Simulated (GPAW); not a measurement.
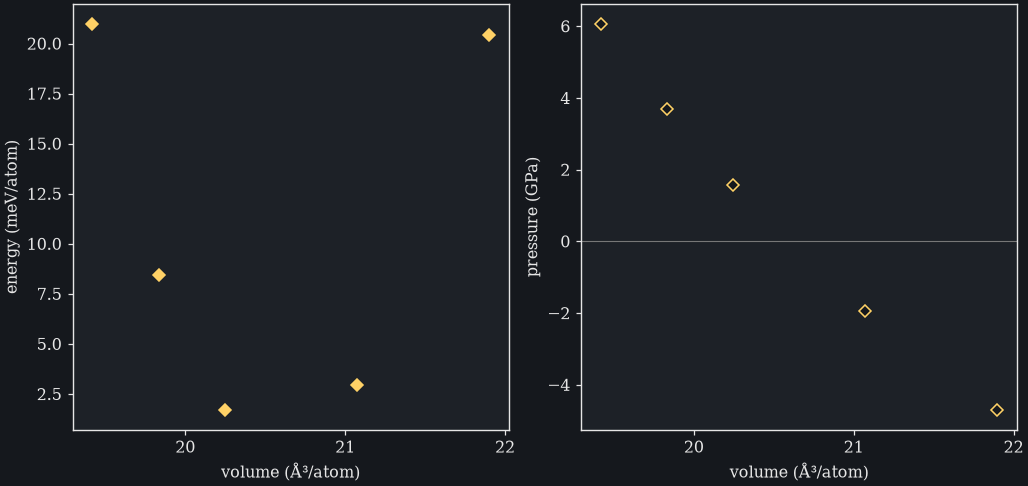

The figure shows the energy and pressure against volume for BaRh₂, space group Fd-3m (No. 227).

Structure:
```xyz
6
Lattice="0.0000 3.9574 3.9574 3.9574 0.0000 3.9574 3.9574 3.9574 0.0000" Properties=species:S:1:pos:R:3 pbc="T T T"
Ba    5.9361    5.9361    5.9361
Ba    3.9574    3.9574    3.9574
Rh    0.9894    2.9681    2.9681
Rh    2.9681    2.9681    0.9894
Rh    2.9681    0.9894    2.9681
Rh    0.9894    0.9894    0.9894
```

Method: PAW DFT in plane waves, on a grid or in atomic orbitals, no spin polarisation; energies at scaled volumes of the given cell, shape and fractions fixed, counted from the fit's minimum, third-order Birch-Murnaghan fit (GPAW 26.7.0). Level: PBE. Hubbard U: Rh d 4.5 eV.

```tsv
setting	value
k mesh	4×4×4
occupations	Fermi–Dirac
smearing width	0.05 eV
potentials	GPAW PAW data sets (gpaw data 1.2.1)
wave cutoff	600 eV
program settings	basis pw
```

The points at volume 20.66 Å³/atom and 21.49 Å³/atom are left out of the plot. What values does the calculation give there?

| volume (Å³/atom) | energy (meV/atom) | pressure (GPa) |
| --- | --- | --- |
| 20.66 | 0.06 | −0.29 |
| 21.49 | 9.95 | −3.42 |

Limits of the calculation: coarse k mesh.

Cost: the PBE+U equation of state behind this (6 atoms in its input) took 6.4 min of wall time on one thread of Arm Neoverse V2. The host was shared, so the time is rough.
